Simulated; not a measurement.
# Charge state −1 of Cl_i (8-fold void) in SrCl2 (Fm-3m), part 2 of 2

One charge state (−1) of a self-interstitial in SrCl2 (Fm-3m), run in a cell of 54 host atoms with 1 Cl put in.

Plane-wave PAW DFT, PBEsol; relaxation and single points of a defect supercell at fixed charge in a uniform background.

So far: Set-up; Geometry, PBEsol.

### Step 3. Single point on the relaxed structure

Level of this step: plane-wave PAW DFT, PBEsol; single point of a charged defect supercell on the structure relaxed with PBEsol.

Defect states can disperse in a cell of this size, so the energy is taken again at a 2×2×2 shifted mesh, on the relaxed structure. This run also reports how far each state near the gap is spread.

The sampling is now a 2×2×2 shifted mesh.

File qm1.point/input.yaml:

```yaml
crystal:
  checkpoint: "../qm1.relax.run"
  host: checkpoint
total_charge: -1
basis:
  ecutwfc: 420
  xc_grid: 2
hamiltonian:
  xc: pbesol
kpoints:
  mp_grid: { grid: [2, 2, 2], shift: [0.5, 0.5, 0.5] }
scf:
  occupations: { method: fermi_dirac, width: 0.01 }
  max_iter: 80
output:
  forces: true
  eigenvalues: true
  charged_corrections:
    epsilon: 3.02
    static_epsilon: 7.8
    defect_position: [0.25, 0.833333, 0.166667]
  eigenstates: { localisation: true }
  populations: true
  band_densities: [{ bands: [v1, v1] }, { bands: [c1, c1] }]
  write_density: true
  write_potential: true
  volumetric_format: npy
  elf: true
checkpoint:
  read: "../qm1.relax.run"
  write: "../qm1.point.run"
  compress: false
  write_wavefunctions: false
  write_every: 100000
```

The run is started by

```bash
$ dft run input.yaml --threads 4 --pin off --max-ram 7536MiB --backend cpu --events-out ev --progress --plain --runs-dir out
```

Numbers of over 12 decimals in the logs are rounded to 6 here.

Log:

```text
[...]
crystal.checkpoint: the structure is that of <dir>, a `relax` run, at its step 4: its result, under pbesol at a charge of -1 e; 55 atoms read, 0 with a starting moment; crystal.structure_sha256 for this input is
[...]
Crystal: 55 atoms, lattice volume = 1483.219 Å³
Basis set: ecut = 420 eV, 29085 PW (Γ), exchange–correlation on 144×200×200 points (8 copies of the dense FFT grid, shifted against one another)
Bands: 275, of which v1, the nominal top of the filled ones, is band 220 counted from 1 (219 counted from 0)
Symmetry: 1 space group operations
[...]
k-points: 4 of 8 (time reversal used)
[...]
SCF iter   4: F=-102240.179999 eV  HF=-102240.179998 eV  |F-HF|=6.82e-8  |Δ(HF+E_count)|=   4.24e-7  Δρ=9.09e-7  dr2=2.44e-8  ethr=2.27e-11  ⟨swp⟩=14.0  Hψ=9142  notcnv=0
SCF 1 converged in 4 iterations: F = -102240.179999 eV  dr2 = 2.44e-8
[...]
SCF converged after 4 iterations
Free energy (F): -102240.179999 eV
[...]
Internal energy: -102240.179999 eV  (E = F + TS)
E sigma→0 (E₀):  -102240.179999 eV
Fermi energy:    6.391509 eV
[...]
--- Forces (eV/Å), atoms counted from 1 ---
  atom   1  Sr    -0.00550719    -0.01767869    -0.00706058
  atom   2  Cl     0.00625772     0.00159407     0.00344963
  atom   3  Cl    -0.00508542     0.00124492    -0.00877268
  [... 7 atoms left out ...]
  atom  11  Cl     0.00826225     0.00119035     0.00496646
  [... 8 atoms left out ...]
  atom  20  Cl    -0.01018025    -0.00412436    -0.00284121
  atom  21  Cl     0.01214677     0.00573177     0.00460237
  [... 2 atoms left out ...]
  atom  24  Cl    -0.00598545    -0.00869228     0.00311577
  [... 1 atom left out ...]
  atom  26  Cl     0.00645058     0.00836104    -0.00437713
  [... 19 atoms left out ...]
  atom  46  Sr     0.00150868     0.00199506    -0.00107463
  atom  47  Cl    -0.00420953     0.01089740     0.01263413
  atom  48  Cl     0.00833563    -0.00872488    -0.00911020
  [... 6 atoms left out ...]
  atom  55  Cl    -0.00291060     0.00114594    -0.00198751
  max |Σ_I F_I| component: 3.46e-6 eV/Å
--- Charged-cell corrections in eV (Makov–Payne, q = -1.000 e, ε = 3.020 of the electrons, 7.800 with the ions) ---
[...]
E_corr1          = +0.586238  (monopole, q²α_M/2εL)
  F Makov-Payne    = n/a  (the rows are of the electrons' constant alone; dft place-levels tells what screens the charge)
[...]
--- Band table (eV) ---
[...]
[... further k-points left out ...]
--- Löwdin populations: 55 sites ---
  site symbol       q [e]
     0     Sr      8.3654
     1     Cl      7.7165
     2     Cl      7.7081
  [... 7 atoms left out ...]
    10     Cl      7.7084
  [... 8 atoms left out ...]
    19     Cl      7.7067
    20     Cl      7.7066
  [... 2 atoms left out ...]
    23     Cl      7.7083
  [... 1 atom left out ...]
    25     Cl      7.7081
  [... 19 atoms left out ...]
    45     Sr      8.3655
    46     Cl      7.7072
    47     Cl      7.7074
  [... 6 atoms left out ...]
    54     Cl      7.7233
  spilling = 0.008932 (of n_electrons = 440.000000)
--- Band densities, each state counted as filled ---
  window                                       electrons  max residual (eV)  cut levels
  bands: [v1, v1]                               2.000000             2.5e-9           0
  bands: [c1, c1]                               2.000000             5.0e-4           0
```

The job ended after 2 min (4 threads of Arm Neoverse V1, shared host; peak memory 6.3 GiB).

Under PBEsol at a 2×2×2 shifted mesh the largest force component on this structure is 0.02 eV/Å.

From eigenstates.tsv, first k-point; energies on the run's zero. The participation number counts the atoms that a state is spread over, of 55; bands count from 0.

```csv
spin,band,energy (eV),occupation,participation,largest share on,share
both,214,3.306,2.00,24.3,Cl30,0.07
both,215,3.365,2.00,35.7,Cl30,0.04
both,216,3.372,2.00,33.4,Cl30,0.05
both,217,3.805,2.00,3.2,Cl55,0.54
both,218,3.836,2.00,2.9,Cl55,0.56
both,219,3.846,2.00,2.9,Cl55,0.56
both,220,8.944,0.00,52.3,Sr4,0.02
both,221,9.112,0.00,40.0,Sr10,0.04
both,222,9.222,0.00,37.0,Sr46,0.07
both,223,9.230,0.00,39.0,Sr43,0.05
both,224,9.268,0.00,37.7,Sr16,0.07
```

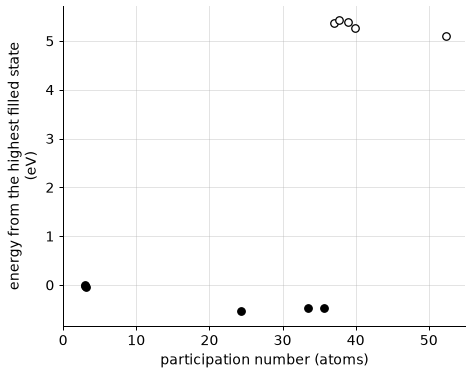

States next to the filling edge at the first k-point: energy against spread. Filled marks are occupied, open marks empty.

Under PBEsol at the first k-point of a 2×2×2 shifted mesh, the highest filled state is spread over 3 of 55 atoms, and the lowest empty one, 5.10 eV above it, is spread over 52 of 55 atoms.

Löwdin populations of the atoms near the centre, and their excess over far atoms of the same element, which can also hold differences between inequivalent host sites (the log counts sites from 0):

```csv
atom,distance from the centre (Å),electrons,excess
Cl55,0.02,7.723,0.006
Cl20,3.17,7.707,-0.011
Cl48,3.17,7.707,-0.010
Cl11,3.17,7.708,-0.009
Cl24,3.18,7.708,-0.010
Cl21,3.18,7.707,-0.011
Cl26,3.18,7.708,-0.010
Cl3,3.19,7.708,-0.010
```

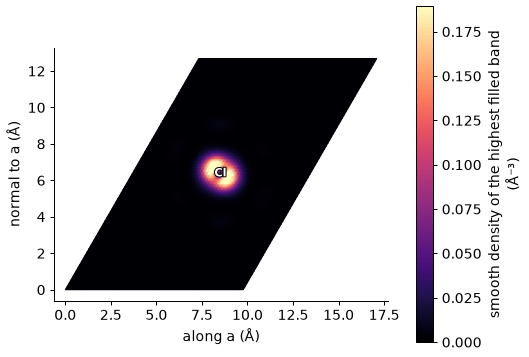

Smooth density of the highest filled band in the ac plane at fractional y = 0.833, through the centre, with atoms of Cl within 0.45 Å of it.

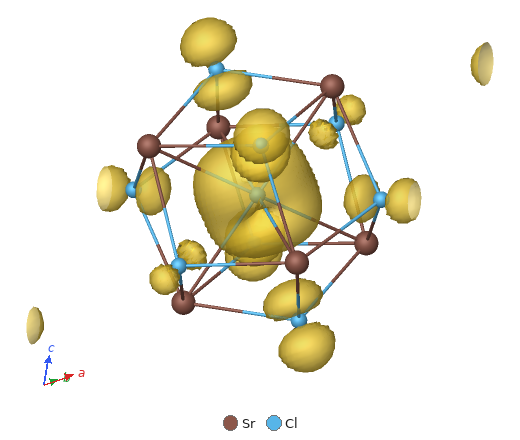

Surface of smooth density of the highest filled band = 0.015 Å⁻³, which holds about 70 % of the integral of its size. Atoms within 5.5 Å of the centre are drawn.

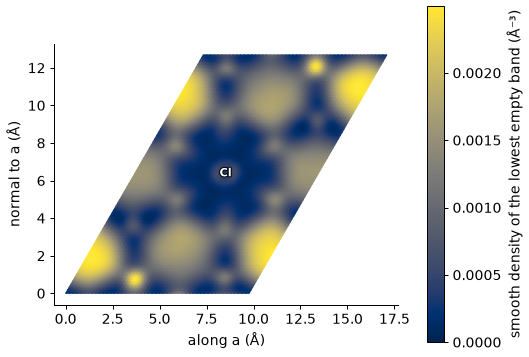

Smooth density of the lowest empty band in the ac plane at fractional y = 0.833, through the centre, with atoms of Cl within 0.45 Å of it.

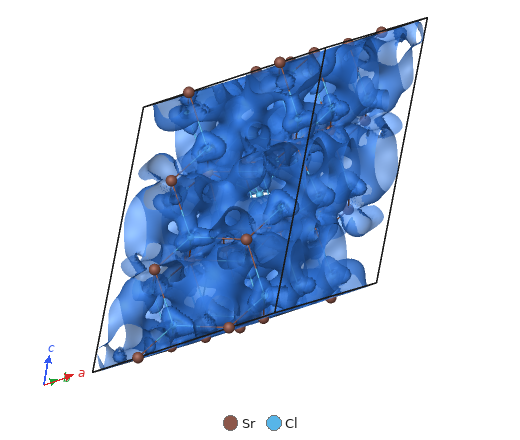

Surface of smooth density of the lowest empty band = 0.0013 Å⁻³, which holds about 70 % of the integral of its size.

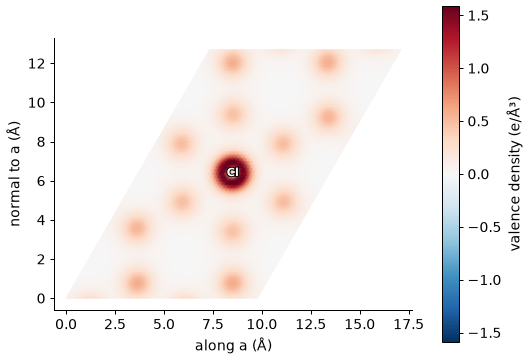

Valence density in the ac plane at fractional y = 0.833, through the centre, with atoms of Cl within 0.45 Å of it. It is the smooth field of the valence electrons, not physical close to the nuclei.

From the caveats of place-levels on the PBEsol run of this state at a 2×2×2 shifted mesh, each cut to its opening words:

- charge −1: it parts from the run at its places by a charge that spreads by about 2.3 Å along one vector (1.4 Å or more is wide), by its potential at epsilon 3.02, taken [...]
- charge −1: its alignment with the host at atomic sites is doubtful: the mean over the far sites moves by +0.0969 eV from their farther parts to their nearer, more than [...]

### Step 4. Outcome

```json
{"charge": "−1", "total moment": "none, the run has no spin polarisation", "energy gained in the first finished relaxation of this state as set up": "1.42 eV, from the start as set up", "largest displacement from the places given at the start": "0.21 Å", "neighbours of Cl55": "Cl 3.18, Cl 3.18, Cl 3.18, Cl 3.18, Cl 3.18, Cl 3.18, Cl 3.18, Cl 3.19, Sr 3.24 Å", "highest filled state at the first k-point": "spread over 3 of 55 atoms", "lowest empty state at the first k-point": "5.10 eV above it, spread over 52 of 55 atoms"}
```

What this shows: At charge −1 the cell relaxes by 1.42 eV from its start (a figure that depends in part on that start) in its first finished relaxation; after the last one (PBEsol) atoms stand up to 0.21 Å from the places given at the start; at the first k-point the highest filled state is spread over 3 of 55 atoms and the lowest empty one lies 5.10 eV above it. place-levels (PBEsol) holds charge −1 at 0 μB, and puts (0/−1) at 0.56 eV (no change of the lowest state) above the valence top, with a gap of 5.25 eV. The energy fell by 1.425 eV from the randomly displaced start; against the sites as typed, Sr4 ends farthest off, by 0.21 Å, once the mean shift is taken out. Against a neutral run at the same places, place-levels reads the difference in charge as wide (2.26 Å where it is widest against the cell, wide from 1.38 Å); the carrier so read can be that of either run. Keep in mind: PBEsol makes the gap too small and tends to spread out bound carriers.

[Logs are printed without paths, hosts, clocks, repeated set-up lines and the standing remarks that a program may print on its own settings, such as how far it seeks lower states.]

[Hosts, paths, dates, database ids (printed as entryN), source tags and the programs' standing remarks are cut or masked in the printed files.]

[A defect's name tells the site on which it was built; relaxed atoms can leave that site.]

[For some hosts the program warned that the k-mesh of the response run may be too coarse for force constants and the static dielectric constant; such warnings are not shown here.]
